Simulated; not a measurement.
# Single-point calculation, with input and output: SnO2

The run: single-point calculation of SnO2 (12 atoms in the cell). Method and program: DFT PBE+D3(BJ), scalar-relativistic, plane waves, PAW, PAW set soft_1, no spin polarisation.

The structure derives from a Materials Project entry. Figures and captions count atoms from 1; the log counts them from 0 in places.

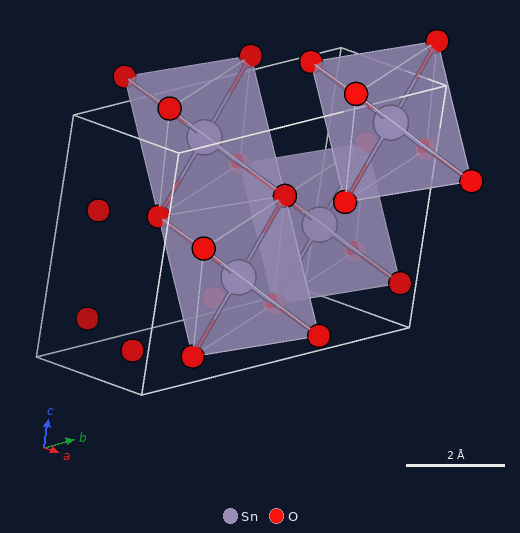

*The input geometry (polyhedral view of the cell of the calculation, seen slightly off an axis; polyhedra are completed across the faces of the cell).*

### Results in brief

```tsv
quantity	value
outcome	converged
space group (tolerance 0.01 Å)	Cm (8)
electrons treated	104
free energy	−28635.8441 eV
Fermi energy	8.856 eV
gap on the k-point mesh	1.46 eV
pressure	2.93 GPa
largest force (length of the vector)	2.192 eV/Å
hardware	4 threads of Intel Xeon (Granite Rapids), 32 GiB of memory available, shared host
wall time	16 s (CPU time 62 s)
peak memory	1 GiB
```

### Input file
```yaml
crystal:
  lattice:
    - [3.2373377712, 1.8690778337, 4.2908446647]
    - [-3.2373377712, 1.8690778337, 4.2908446647]
    - [0.0, -3.7381556673, 4.2908446647]
  atoms:
    - { symbol: Sn, position: [0.8659750876, 0.8641808431, 0.8641808431] }
    - { symbol: Sn, position: [0.3659953832, 0.3641876957, 0.8641881763] }
    - { symbol: Sn, position: [0.3659953832, 0.8641881762, 0.3641876958] }
    - { symbol: Sn, position: [0.8659823057, 0.3641922266, 0.3641922266] }
    - { symbol: O, position: [0.0921397519, 0.6356954462, 0.6356954679] }
    - { symbol: O, position: [0.5921204341, 0.1357181797, 0.6356852064] }
    - { symbol: O, position: [0.5921204341, 0.6356851848, 0.1357182013] }
    - { symbol: O, position: [0.6285564858, 0.5983277874, 0.5983277652] }
    - { symbol: O, position: [0.0921407865, 0.1357099251, 0.1357099467] }
    - { symbol: O, position: [0.1285520254, 0.0983083255, 0.5983426703] }
    - { symbol: O, position: [0.1285520254, 0.5983426925, 0.0983083032] }
    - { symbol: O, position: [0.6285040179, 0.0983154581, 0.0983154359] }
basis:
  ecutwfc: 520.0
kpoints:
  mp_grid: { grid: [6, 6, 6] }
hamiltonian:
  xc: pbe
  pseudopotentials: { kind: paw, paw: { folder: soft_1 } }
  dispersion: d3bj
scf:
  occupations: { method: gaussian, width: 0.05 }
output:
  forces: true
  stress: true
  eigenvalues: true
  write_density: true
  write_potential: true
  elf: true
  volumetric_format: npy
```

Command:
```bash
dft run input.yaml --threads 4 --pin off --max-ram 8192MiB --backend cpu --events-out ev --progress --plain --runs-dir out
```

### What the program printed
```
Engine: dft, x86_64-unknown-linux-gnu
Pseudopotentials: kind: paw
Pseudopotential: Sn, paw, valence charge 14, recommended cutoff 420 eV (normal), [file]
Pseudopotential: O, paw, valence charge 6, recommended cutoff 420 eV (normal), [file]
Functional definition: PBE
  parameter kappa = 0.804
  parameter beta = 0.06672455060314922
  exchange = pbe_x(kappa = kappa, mu = beta*pi^2/3)
  correlation = pbe_c(beta = beta)
Crystal: 12 atoms, lattice volume = 155.779 Å³
Basis set: ecut = 520 eV, 4179 PW (Γ), exchange–correlation on 90×90×90 points (8 copies of the dense FFT grid, shifted against one another)
Bands: 64, of which v1, the nominal top of the filled ones, is band 52 counted from 1 (51 counted from 0)
Symmetry: 2 space group operations
Space group: Cm (ITA 8), of the structure as read, at distance tolerance 5.4e-5 Å
k-points: 68 of 216 (time reversal used)
Non-local potential: Sn, projectors of the file, l = 0: 2, l = 1: 2, l = 2: 2, l = 3: 1
Non-local potential: O, projectors of the file, l = 0: 2, l = 1: 2, l = 2: 1
PAW form: soft (Blöchl's): semilocal exchange-correlation on the pseudo side does not see the compensation charge
PAW one-centre angular grid: Sn, 590 points (default); XC on 64 Gauss nodes
PAW one-centre angular grid: O, 110 points (default); XC on 64 Gauss nodes
Initial density: superposition of atomic densities (chi_scale 0.1, normalization cell, long waves kept (reshape's long-wave potential 0.05 eV rms))
Initial wavefunctions: pseudopotential atomic-orbital guess
Functional: x = pbe(κ = 0.804, μ = 0.2195149727645171), c = pbe(β = 0.06672455060314922)
SCF iter   1: F=—  HF=-28637.284319 eV  |F-HF|=—  |Δ(HF+E_count)|=         —  Δρ=6.81e-2  dr2=6.02e0  ethr=3.10e-3  ⟨swp⟩=5.7  Hψ=18744  notcnv=0  defer=76
preconditioner: auto → Resta (q_TF=auto, 2.551 Å⁻¹)  ε∞=3.5  [insulator: Δε(μ)=1.811 eV  Ē_g=19.231 eV  σ=0.050 eV  W_gap=1.00  n_scr=50 (ndim 8)  ℏωp=30.3 eV  f_vac=0.022  D(μ)=0.00/eV (n_scr^D=0)  ε∞_Penn≈3.5]
SCF iter   2: F=—  HF=-28636.013810 eV  |F-HF|=—  |Δ(HF+E_count)|=    1.27e0  Δρ=3.39e-2  dr2=1.20e0  ethr=3.10e-3  ⟨swp⟩=3.1  Hψ=8916  notcnv=0  defer=394
SCF iter   3: F=—  HF=-28635.847729 eV  |F-HF|=—  |Δ(HF+E_count)|=   1.66e-1  Δρ=1.09e-2  dr2=2.11e-1  ethr=1.16e-3  ⟨swp⟩=3.0  Hψ=7917  notcnv=0  defer=394
SCF iter   4: F=—  HF=-28635.834291 eV  |F-HF|=—  |Δ(HF+E_count)|=   1.34e-2  Δρ=2.90e-3  dr2=1.07e-2  ethr=2.02e-4  ⟨swp⟩=2.0  Hψ=6024  notcnv=0  defer=394
SCF iter   5: F=—  HF=-28635.842583 eV  |F-HF|=—  |Δ(HF+E_count)|=   8.29e-3  Δρ=1.86e-3  dr2=4.48e-3  ethr=1.03e-5  ⟨swp⟩=2.0  Hψ=6245  notcnv=0  defer=394
SCF iter   6: F=—  HF=-28635.843358 eV  |F-HF|=—  |Δ(HF+E_count)|=   7.76e-4  Δρ=7.26e-4  dr2=6.91e-4  ethr=4.31e-6  ⟨swp⟩=2.0  Hψ=5547  notcnv=0  defer=394
SCF iter   7: F=—  HF=-28635.844099 eV  |F-HF|=—  |Δ(HF+E_count)|=   7.40e-4  Δρ=1.63e-4  dr2=4.36e-5  ethr=6.65e-7  ⟨swp⟩=2.0  Hψ=5590  notcnv=0  defer=394
SCF iter   8: F=—  HF=-28635.844086 eV  |F-HF|=—  |Δ(HF+E_count)|=   1.28e-5  Δρ=2.69e-5  dr2=1.30e-6  ethr=4.20e-8  ⟨swp⟩=2.0  Hψ=6466  notcnv=0  defer=394
SCF iter   9: F=—  HF=-28635.844090 eV  |F-HF|=—  |Δ(HF+E_count)|=   4.25e-6  Δρ=1.23e-5  dr2=2.11e-7  ethr=1.25e-9  ⟨swp⟩=2.9  Hψ=7619  notcnv=0  defer=394
SCF iter  10: F=—  HF=-28635.844090 eV  |F-HF|=—  |Δ(HF+E_count)|=   8.77e-8  Δρ=1.17e-5  dr2=1.85e-7  ethr=9.62e-11  ⟨swp⟩=18.4  Hψ=36429  notcnv=0
SCF iter  11: F=-28635.844090 eV  HF=-28635.844090 eV  |F-HF|=1.18e-8  |Δ(HF+E_count)|=   2.29e-8  Δρ=3.49e-6  dr2=1.61e-8  ethr=9.62e-11  ⟨swp⟩=8.3  Hψ=28276  notcnv=0
SCF 1 converged in 11 iterations: F = -28635.844090 eV  dr2 = 1.61e-8
  greatest PAW one-centre occupation: 0.996 electrons in one spin orbital (limit 2), on the Sn atom at site 2 (counted from 0), in its partial waves of l = 2
```

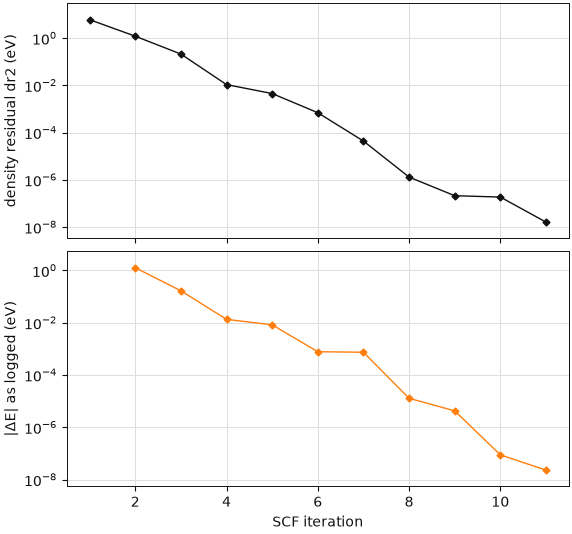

*Convergence of the self-consistent field: density residual dr2 and size of the energy change against the SCF iteration.*

The residual falls at every step.

```
SCF converged after 11 iterations
Free energy (F): -28635.844090 eV
Harris-Foulkes:  -28635.844090 eV  (|F-HF|=1.18e-8)
Internal energy: -28635.844090 eV  (E = F + TS)
E sigma→0 (E₀):  -28635.844090 eV
Fermi energy:    8.855642 eV
--- Per-component energies (eV) ---
  E_band       = -358.026076
  E_kinetic    = 2029.105635
  E_local      = -7191.167117  (includes V_loc(G=0)·N_el)
  E_nonlocal   = 1001.054953
  E_hartree    = 3256.444932
  E_xc         = -1072.587298
  E_vxc        = -1048.633940  (∫ρ·V_xc dr)
  E_paw        = -18794.842080  (= ΣΔE_a)
  E_vpaw       = -1661.277313  (= ΣTr[D̂ρ^β])
  E_aug_tail   = 0.002012  (compensation charges beyond the density's cutoff)
  E_ewald      = -7861.441782
  E_disp       = -2.413347  (pairwise vdW)
  E_smearing   = -0.000000  (= −TS)
  E_closure    = -0.000000  (closes the sum)
  Σ components = -28635.844090   (vs F -28635.844090, Δ=0.00e0)
--- Forces (eV/Å), atoms counted from 1 ---
  atom   1  Sn    -0.64966746    -0.37508568     0.28110669
  atom   2  Sn    -0.65287938    -0.37591627     0.28094579
  atom   3  Sn    -0.65199273    -0.37745199     0.28094579
  atom   4  Sn    -0.64961375    -0.37505467     0.28200015
  atom   5  O      1.83936534     1.06195808    -0.53880862
  atom   6  O      1.84058149     1.06222159    -0.53868916
  atom   7  O      1.84020163     1.06287953    -0.53868916
  atom   8  O     -1.18892211    -0.68642450     0.25761912
  atom   9  O      1.83916513     1.06184249    -0.53933702
  atom  10  O     -1.18969633    -0.68625119     0.25677964
  atom  11  O     -1.18915913    -0.68718165     0.25677964
  atom  12  O     -1.18737559    -0.68553162     0.25932597
  max |Σ_I F_I| component: 2.12e-5 eV/Å
--- Stress (GPa, compression-positive) ---
        3.536229       1.764232     -10.675012
        1.764232       1.499069      -6.163221
      -10.675012      -6.163221       3.743227
  P = ⅓ Tr σ = 2.9262 GPa (29.262 kbar)
--- Band table (eV; the first three rows and the last of 68) ---
  k-point 0: bands = ["-12.9067", "-12.8589", "-12.8588", "-12.3995", "-12.0536", "-12.0051", "-12.0012", "-11.9645", "-11.9644", "-11.9517", "-11.9517", "-11.9166", "-11.8327", "-11.8290", "-11.8156", "-11.8154", "-11.7602", "-11.7019", "-11.7018", "-11.6852", "-10.1776", "-9.2516", "-9.0384", "-9.0381", "-8.2353", "-7.2821", "-7.2821", "-6.8006", "0.7123", "1.5113", "1.5116", "3.1277", "3.1279", "3.3756", "3.8248", "4.5431", "4.5434", "4.7146", "6.0220", "6.5860", "6.7509", "6.8944", "7.0010", "7.0311", "7.0313", "7.2794", "7.2795", "7.5450", "7.7637", "8.0435", "8.1246", "8.1248", "9.5854", "12.7627", "12.7636", "13.3738", "13.5153", "14.3736", "14.3744", "15.0524", "17.9960", "18.5532", "18.5535", "18.6987"]
  k-point 1: bands = ["-12.8766", "-12.8305", "-12.8190", "-12.3907", "-12.0543", "-12.0161", "-11.9976", "-11.9953", "-11.9603", "-11.9529", "-11.9526", "-11.9484", "-11.8450", "-11.8314", "-11.8291", "-11.8289", "-11.7731", "-11.7211", "-11.7138", "-11.7121", "-10.1254", "-9.1690", "-9.1482", "-8.9706", "-8.1548", "-7.3259", "-7.3126", "-6.8816", "0.7941", "1.5082", "1.7214", "3.2108", "3.2833", "3.4921", "3.7922", "4.5041", "4.6202", "4.6339", "5.7807", "6.3891", "6.4790", "6.7145", "6.8347", "6.9076", "7.0386", "7.2747", "7.3342", "7.4834", "7.7372", "7.9922", "8.0201", "8.1152", "10.1049", "12.7679", "12.9652", "13.4738", "13.8116", "14.3554", "14.6901", "15.3576", "17.6267", "18.3107", "18.3949", "18.6558"]
  k-point 2: bands = ["-12.8019", "-12.7669", "-12.7078", "-12.4222", "-12.0968", "-12.0679", "-12.0548", "-11.9947", "-11.9710", "-11.9558", "-11.9446", "-11.9241", "-11.8731", "-11.8705", "-11.8631", "-11.8248", "-11.8242", "-11.7658", "-11.7327", "-11.7260", "-9.9691", "-9.4151", "-8.9831", "-8.8468", "-7.9476", "-7.4657", "-7.3521", "-7.0812", "1.0127", "1.4567", "2.2892", "3.3509", "3.5825", "3.6236", "3.7181", "4.5824", "4.5971", "4.8881", "5.1217", "5.7473", "6.1176", "6.3205", "6.4827", "6.6388", "7.1102", "7.2441", "7.4318", "7.4523", "7.6710", "7.7618", "8.0310", "8.0907", "11.0742", "12.5945", "13.4031", "13.6719", "14.4252", "14.4348", "15.4859", "16.0654", "16.9528", "17.6727", "17.9972", "18.1420"]
  k-point 67: bands = ["-12.8981", "-12.8732", "-12.8730", "-12.3901", "-12.0520", "-12.0069", "-12.0003", "-11.9661", "-11.9661", "-11.9543", "-11.9543", "-11.9197", "-11.8323", "-11.8279", "-11.8184", "-11.8182", "-11.7602", "-11.7027", "-11.7026", "-11.6852", "-9.8811", "-9.2649", "-8.9004", "-8.9000", "-8.6338", "-7.4876", "-7.4875", "-6.8530", "0.9578", "2.0480", "2.0484", "3.5353", "3.5355", "4.0533", "4.4223", "4.7637", "4.7639", "4.9784", "5.5156", "5.7954", "6.1385", "6.5231", "6.5233", "6.6018", "6.6022", "6.7941", "6.9042", "7.1247", "7.1749", "7.2589", "7.2590", "7.3298", "11.4844", "13.1264", "13.1272", "13.7426", "13.8996", "15.3564", "15.3572", "15.9245", "17.7336", "17.7337", "18.0745", "18.2824"]
```

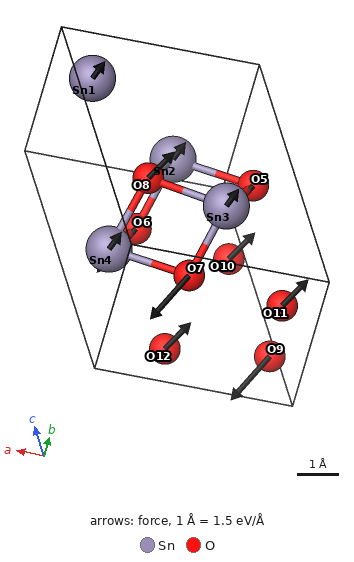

*Forces on the atoms as black arrows (ball-and-stick view of the cell of the calculation, seen at an oblique angle; atoms are numbered from 1 in the order of the input).*

The largest act on O5, O6, O7, O9 (2.19 eV/Å); O8, O10, O11, O12 (1.40 eV/Å); all 4 Sn atoms (0.80 eV/Å). The geometry is not a stationary point of this energy.

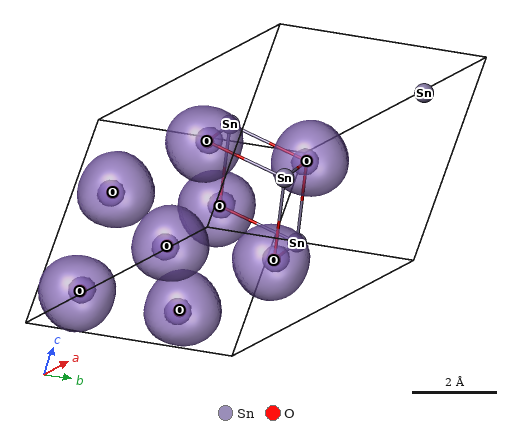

*Isosurface of the ELF at 0.65 (purple), seen at an oblique angle. Core shells and regions of very low density are left out. Sticks mark near contacts. The outline is the calculation cell.*

Along the contacts the grid gives the following. Sn–O (1.97 Å): the ELF is about 0.30 at the midpoint. Sn–O (2.02 Å): the ELF is about 0.30 at the midpoint. The fields are those of the smooth PAW valence density.

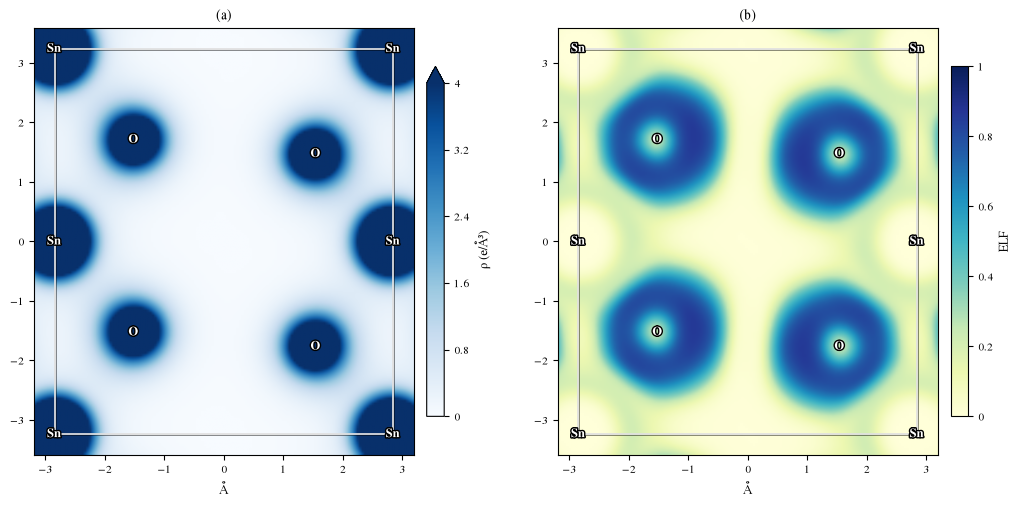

*(a) valence charge density (pseudo); (b) ELF on the (110) plane of the calculation cell.*

Atoms in the plane: Sn and O. Sn–O (1.97 Å): the density is about 0.8 e/Å³ at the midpoint; the ELF is about 0.30 at the midpoint. Sn–O (2.02 Å): ρ at the midpoint is about 0.71 e/Å³; the ELF is about 0.30 at the midpoint. Sn–O (2.16 Å): the density is about 0.53 e/Å³ at the midpoint; the ELF is about 0.25 at the midpoint. Away from the nuclei the density in this plane falls to 0.009 e/Å³ at its lowest.
